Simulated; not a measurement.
## Elastic-constant calculation of NbRu (part 1 of 2)

- system: NbRu (Pm-3m, 2 atoms in the cell)
- method: DFT, r2SCAN, PAW with the program's default frozen-core files, scalar-relativistic; elastic constants from stresses of strained cells, no spin polarisation

The structure derives from an entry of the Crystallography Open Database. It belongs to a series of runs on one base structure; here: PAW files in place of LAPW. Figures and captions count atoms from 1; the log counts them from 0 in places.

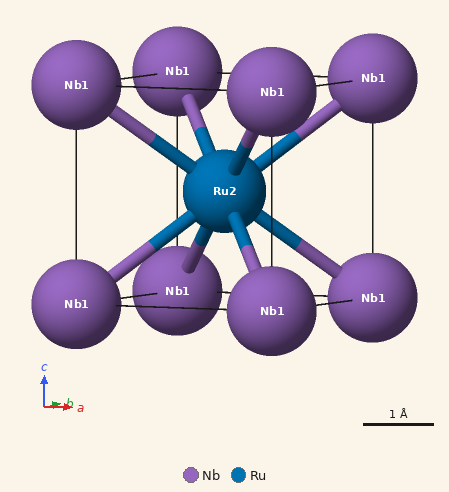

Figure 1. The structure (ball-and-stick view of the cell of the calculation, seen at an oblique angle; atoms are numbered from 1 in the order of the input). Near neighbours in the crystal (not all of them lie inside the picture): Nb has 8 Ru at 2.74 Å; Ru has 8 Nb at 2.74 Å.

Input file:
```yaml
crystal:
  lattice:
    - [3.16037587267, 0.0, 0.0]
    - [0.0, 3.16037587267, 0.0]
    - [0.0, 0.0, 3.16037587267]
  atoms:
    - { symbol: Nb, position: [0.0, 0.0, 0.0] }
    - { symbol: Ru, position: [0.5, 0.5, 0.5] }
kpoints:
  mp_grid: { grid: [16, 16, 16] }
scf:
  occupations: { method: fermi_dirac, width: 0.1 }
hamiltonian:
  xc: r2scan
  pseudopotentials: { kind: paw }
elastic:
  mode: relaxed_ion
  stencil: two_point
  amplitude: 0.003
```

Command:
```bash
dft run input.yaml --threads 1 --pin off --max-ram 2560MiB --backend cpu --events-out ev --progress --plain --runs-dir out
```

Output:
```
Engine: dft, x86_64-unknown-linux-gnu
Pseudopotentials: kind: paw
Pseudopotential: Nb, paw, valence charge 13, recommended cutoff 500 eV (meta_gga), Nb.paw
Pseudopotential: Ru, paw, valence charge 16, recommended cutoff 500 eV (meta_gga), Ru.paw
Functional definition: r2SCAN
  parameter k0 = 0.174
  parameter k1 = 0.065
  parameter a1 = 4.9479
  exchange = r2scan_x(k0 = k0, k1 = k1, a1 = a1)
  correlation = r2scan_c
Crystal: 2 atoms, lattice volume = 31.566 Å³
Basis set: ecut = 500 eV, 799 PW (Γ), exchange–correlation on 96×96×96 points (64 copies of the dense FFT grid, shifted against one another)
Bands: 19, of which v1, the nominal top of the filled ones, is band 15 counted from 1 (14 counted from 0)
Symmetry: 48 space group operations
Space group: Pm-3m (ITA 221), of the structure as read, at distance tolerance 3.2e-5 Å
k-points: 165 of 4096
Non-local potential: Nb, projectors of the file, l = 0: 3, l = 1: 2, l = 2: 2, l = 3: 1
Non-local potential: Ru, projectors of the file, l = 0: 3, l = 1: 2, l = 2: 2, l = 3: 1
PAW form: soft (Blöchl's): semilocal exchange-correlation on the pseudo side does not see the compensation charge
PAW frozen core: Nb, regenerated for the run's functional (the file was generated under x = pbe(κ = 0.804, μ = 0.2195149727645171), c = pbe(β = 0.06672455060314922))
PAW frozen core: Ru, regenerated for the run's functional (the file was generated under x = pbe(κ = 0.804, μ = 0.2195149727645171), c = pbe(β = 0.06672455060314922))
PAW one-centre angular grid: Nb, 590 points (default); XC on 160 Gauss nodes
PAW one-centre angular grid: Ru, 590 points (default); XC on 160 Gauss nodes
Initial density: superposition of atomic densities (neutral atoms: chi_scale 0, normalization atom), corrected by the library's trained network
Initial wavefunctions: pseudopotential atomic-orbital guess
Functional: x = r2scan, c = r2scan; τ floored in thin density (d = 2e-4 eV/Å³)
SCF iter   1: F=—  HF=-10454.799372 eV  |F-HF|=—  |Δ(HF+E_count)|=         —  Δρ=1.57e-2  dr2=1.34e-1  dr2_τ=2.92e-2  ethr=1.77e-3  ⟨swp⟩=4.8  Hψ=13334  notcnv=0
preconditioner: auto → none  [metal: Δε(μ)=0.002 eV  Ē_g=5.425 eV  σ=0.100 eV  W_gap=0.00  n_scr=6 (ndim 8)  ℏωp=23.8 eV  f_vac=0.000  D(μ)=2.94/eV (n_scr^D=32)  sad-step TF]
SCF iter   2: F=—  HF=-10454.792572 eV  |F-HF|=—  |Δ(HF+E_count)|=   6.80e-3  Δρ=1.33e-2  dr2=5.72e-2  dr2_τ=1.62e-2  ethr=4.61e-4  ⟨swp⟩=2.0  Hψ=4783  notcnv=0
SCF iter   3: F=—  HF=-10454.788998 eV  |F-HF|=—  |Δ(HF+E_count)|=   3.57e-3  Δρ=5.01e-3  dr2=9.15e-3  dr2_τ=7.49e-4  ethr=1.97e-4  ⟨swp⟩=2.4  Hψ=4595  notcnv=0
SCF iter   4: F=—  HF=-10454.788675 eV  |F-HF|=—  |Δ(HF+E_count)|=   3.23e-4  Δρ=1.97e-3  dr2=3.74e-4  dr2_τ=4.25e-5  ethr=3.15e-5  ⟨swp⟩=1.0  Hψ=3139  notcnv=0
SCF iter   5: F=—  HF=-10454.788893 eV  |F-HF|=—  |Δ(HF+E_count)|=   2.18e-4  Δρ=4.01e-4  dr2=1.82e-5  dr2_τ=1.17e-6  ethr=1.29e-6  ⟨swp⟩=2.7  Hψ=5395  notcnv=0
SCF iter   6: F=—  HF=-10454.788905 eV  |F-HF|=—  |Δ(HF+E_count)|=   1.27e-5  Δρ=4.46e-5  dr2=3.50e-7  dr2_τ=5.96e-8  ethr=6.28e-8  ⟨swp⟩=2.5  Hψ=5016  notcnv=0
SCF iter   7: F=—  HF=-10454.788904 eV  |F-HF|=—  |Δ(HF+E_count)|=   9.79e-7  Δρ=5.00e-6  dr2=3.13e-9  dr2_τ=3.19e-10  ethr=1.21e-9  ⟨swp⟩=2.4  Hψ=5488  notcnv=0
SCF iter   8: F=—  HF=-10454.788904 eV  |F-HF|=—  |Δ(HF+E_count)|=   2.26e-9  Δρ=7.13e-7  dr2=1.86e-10  dr2_τ=1.26e-11  ethr=1.08e-11  ⟨swp⟩=2.0  Hψ=4980  notcnv=0
SCF iter   9: F=—  HF=-10454.788904 eV  |F-HF|=—  |Δ(HF+E_count)|=  9.09e-12  Δρ=3.79e-8  dr2=2.83e-13  dr2_τ=8.55e-14  ethr=6.42e-13 (applied; sched 1.00e-12)  ⟨swp⟩=1.4  Hψ=3613  notcnv=0
SCF iter  10: F=-10454.788904 eV  HF=-10454.788904 eV  |F-HF|=3.64e-12  |Δ(HF+E_count)|=  5.46e-12  Δρ=7.89e-9  dr2=1.40e-14  dr2_τ=3.43e-15  ethr=1.00e-12  ⟨swp⟩=4.8  Hψ=11688  notcnv=0
SCF 1 converged in 10 iterations: F = -10454.788904 eV  dr2 = 1.40e-14
  greatest PAW one-centre occupation: 1.000 electrons in one spin orbital (limit 2), on the Nb atom at site 0 (counted from 0), in its partial waves of l = 0
Initial density: handed on by an earlier stage of this run
Initial wavefunctions: those handed on with the density
iter 1 solved again at ethr=1.00e-12 eV; its pass at ethr=3.10e-3 eV (dr2=1.43e-13 eV) is discarded
SCF iter   1: F=—  HF=-10454.788904 eV  |F-HF|=—  |Δ(HF+E_count)|=         —  Δρ=7.98e-9  dr2=1.41e-14  dr2_τ=3.58e-15  ethr=1.00e-12  ⟨swp⟩=2.3  Hψ=16144  notcnv=0
preconditioner: auto → none  [metal: Δε(μ)=0.012 eV  Ē_g=5.355 eV  σ=0.100 eV  W_gap=0.03  n_scr=6 (ndim 8)  ℏωp=23.8 eV  f_vac=0.000  D(μ)=2.91/eV (n_scr^D=32)]
SCF iter   2: F=-10454.788904 eV  HF=-10454.788904 eV  |F-HF|=3.64e-12  |Δ(HF+E_count)|=  3.64e-12  Δρ=9.15e-9  dr2=4.51e-14  dr2_τ=3.34e-15  ethr=1.00e-12  ⟨swp⟩=4.1  Hψ=11133  notcnv=0
SCF 2 converged in 2 iterations: F = -10454.788904 eV  dr2 = 4.51e-14
Crystal: 2 atoms, lattice volume = 31.471 Å³
Symmetry: 16 space group operations
k-points: 405 of 4096
iter 1 solved again at ethr=1.24e-6 eV; its pass at ethr=3.10e-3 eV (dr2=3.59e-4 eV) is discarded
SCF iter   1: F=—  HF=-10454.788025 eV  |F-HF|=—  |Δ(HF+E_count)|=         —  Δρ=8.55e-4  dr2=3.43e-4  dr2_τ=5.62e-4  ethr=1.24e-6  ⟨swp⟩=2.0  Hψ=40302  notcnv=0
preconditioner: auto → none  [metal: Δε(μ)=0.003 eV  Ē_g=5.374 eV  σ=0.100 eV  W_gap=0.01  n_scr=6 (ndim 8)  ℏωp=23.9 eV  f_vac=0.000  D(μ)=2.89/eV (n_scr^D=32)]
SCF iter   2: F=—  HF=-10454.789202 eV  |F-HF|=—  |Δ(HF+E_count)|=   1.18e-3  Δρ=2.85e-3  dr2=4.55e-3  dr2_τ=3.51e-4  ethr=1.18e-6  ⟨swp⟩=2.0  Hψ=13638  notcnv=0  recentre
SCF iter   3: F=—  HF=-10454.788759 eV  |F-HF|=—  |Δ(HF+E_count)|=   4.43e-4  Δρ=3.99e-4  dr2=2.27e-5  dr2_τ=1.40e-6  ethr=1.18e-6  ⟨swp⟩=2.1  Hψ=11262  notcnv=0
SCF iter   4: F=—  HF=-10454.788770 eV  |F-HF|=—  |Δ(HF+E_count)|=   1.11e-5  Δρ=1.49e-4  dr2=2.77e-6  dr2_τ=5.86e-7  ethr=7.81e-8  ⟨swp⟩=2.8  Hψ=13299  notcnv=0
SCF iter   5: F=—  HF=-10454.788771 eV  |F-HF|=—  |Δ(HF+E_count)|=   9.11e-7  Δρ=4.09e-5  dr2=6.11e-7  dr2_τ=5.44e-8  ethr=9.54e-9  ⟨swp⟩=2.2  Hψ=12569  notcnv=0
SCF iter   6: F=—  HF=-10454.788771 eV  |F-HF|=—  |Δ(HF+E_count)|=   7.02e-8  Δρ=3.21e-5  dr2=3.44e-7  dr2_τ=1.93e-8  ethr=2.11e-9  ⟨swp⟩=2.6  Hψ=12473  notcnv=0
SCF iter   7: F=—  HF=-10454.788771 eV  |F-HF|=—  |Δ(HF+E_count)|=   2.39e-9  Δρ=1.63e-5  dr2=8.65e-8  dr2_τ=5.22e-9  ethr=1.18e-9  ⟨swp⟩=1.0  Hψ=7695  notcnv=0
SCF iter   8: F=—  HF=-10454.788771 eV  |F-HF|=—  |Δ(HF+E_count)|=   4.10e-9  Δρ=6.34e-6  dr2=1.25e-8  dr2_τ=7.70e-10  ethr=2.98e-10  ⟨swp⟩=1.0  Hψ=7699  notcnv=0
SCF iter   9: F=—  HF=-10454.788771 eV  |F-HF|=—  |Δ(HF+E_count)|=  6.04e-10  Δρ=3.41e-6  dr2=3.85e-9  dr2_τ=2.25e-10  ethr=4.32e-11  ⟨swp⟩=1.0  Hψ=7702  notcnv=0
SCF iter  10: F=—  HF=-10454.788771 eV  |F-HF|=—  |Δ(HF+E_count)|=  2.42e-10  Δρ=2.13e-7  dr2=1.26e-11  dr2_τ=7.58e-13  ethr=1.33e-11  ⟨swp⟩=2.6  Hψ=12495  notcnv=0
SCF iter  11: F=—  HF=-10454.788771 eV  |F-HF|=—  |Δ(HF+E_count)|=    0.00e0  Δρ=1.55e-8  dr2=1.26e-13  dr2_τ=8.41e-15  ethr=4.33e-14 (applied; sched 1.00e-12)  ⟨swp⟩=2.1  Hψ=13481  notcnv=0
SCF iter  12: F=-10454.788771 eV  HF=-10454.788771 eV  |F-HF|=3.64e-12  |Δ(HF+E_count)|=  1.82e-12  Δρ=1.14e-8  dr2=6.73e-14  dr2_τ=4.62e-15  ethr=1.00e-12  ⟨swp⟩=4.0  Hψ=24359  notcnv=0
SCF 3 converged in 12 iterations: F = -10454.788771 eV  dr2 = 6.73e-14
Crystal: 2 atoms, lattice volume = 31.660 Å³
iter 1 solved again at ethr=1.16e-9 eV; its pass at ethr=3.10e-3 eV (dr2=3.35e-7 eV) is discarded
SCF iter   1: F=—  HF=-10454.788739 eV  |F-HF|=—  |Δ(HF+E_count)|=         —  Δρ=1.41e-4  dr2=3.34e-7  dr2_τ=5.77e-8  ethr=1.16e-9  ⟨swp⟩=2.0  Hψ=38961  notcnv=0
preconditioner: auto → none  [metal: Δε(μ)=0.002 eV  Ē_g=5.337 eV  σ=0.100 eV  W_gap=0.01  n_scr=6 (ndim 8)  ℏωp=23.8 eV  f_vac=0.000  D(μ)=2.92/eV (n_scr^D=32)]
SCF iter   2: F=—  HF=-10454.788755 eV  |F-HF|=—  |Δ(HF+E_count)|=   1.61e-5  Δρ=8.37e-5  dr2=1.37e-6  dr2_τ=5.52e-7  ethr=1.15e-9  ⟨swp⟩=2.0  Hψ=10716  notcnv=0  recentre
SCF iter   3: F=—  HF=-10454.788755 eV  |F-HF|=—  |Δ(HF+E_count)|=   3.01e-8  Δρ=7.50e-5  dr2=5.26e-7  dr2_τ=4.81e-7  ethr=1.15e-9  ⟨swp⟩=2.0  Hψ=10565  notcnv=0
SCF iter   4: F=—  HF=-10454.788760 eV  |F-HF|=—  |Δ(HF+E_count)|=   4.89e-6  Δρ=2.55e-5  dr2=5.57e-9  dr2_τ=6.02e-8  ethr=1.15e-9  ⟨swp⟩=1.6  Hψ=8653  notcnv=0
SCF iter   5: F=—  HF=-10454.788761 eV  |F-HF|=—  |Δ(HF+E_count)|=   7.89e-7  Δρ=1.69e-6  dr2=8.34e-10  dr2_τ=1.13e-10  ethr=1.92e-11  ⟨swp⟩=2.0  Hψ=12745  notcnv=0
SCF iter   6: F=—  HF=-10454.788761 eV  |F-HF|=—  |Δ(HF+E_count)|=  3.31e-10  Δρ=5.73e-7  dr2=5.58e-11  dr2_τ=9.04e-12  ethr=2.88e-12  ⟨swp⟩=1.5  Hψ=8154  notcnv=0
SCF iter   7: F=—  HF=-10454.788761 eV  |F-HF|=—  |Δ(HF+E_count)|=  5.64e-11  Δρ=8.20e-8  dr2=2.00e-12  dr2_τ=3.15e-13  ethr=1.92e-13 (applied; sched 1.00e-12)  ⟨swp⟩=2.4  Hψ=12702  notcnv=0
SCF iter   8: F=—  HF=-10454.788761 eV  |F-HF|=—  |Δ(HF+E_count)|=  1.82e-12  Δρ=2.91e-8  dr2=2.21e-13  dr2_τ=2.30e-14  ethr=6.91e-15 (applied; sched 1.00e-12)  ⟨swp⟩=2.1  Hψ=12001  notcnv=0
SCF iter   9: F=-10454.788761 eV  HF=-10454.788761 eV  |F-HF|=0.00e0  |Δ(HF+E_count)|=  7.28e-12  Δρ=9.59e-9  dr2=3.18e-14  dr2_τ=2.98e-15  ethr=1.00e-12  ⟨swp⟩=4.0  Hψ=24888  notcnv=0
SCF 4 converged in 9 iterations: F = -10454.788761 eV  dr2 = 3.18e-14
Symmetry: 8 space group operations
k-points: 657 of 4096
iter 1 solved again at ethr=4.87e-8 eV; its pass at ethr=3.10e-3 eV (dr2=1.41e-5 eV) is discarded
```

The r2SCAN elastic-constant run behind this (2 atoms in its input) needed 79 s of wall time on one thread of Intel Xeon 6975P-C (Granite Rapids), with a peak memory of 0.8 GiB. The host was shared, so the time is rough. The program was a development build.
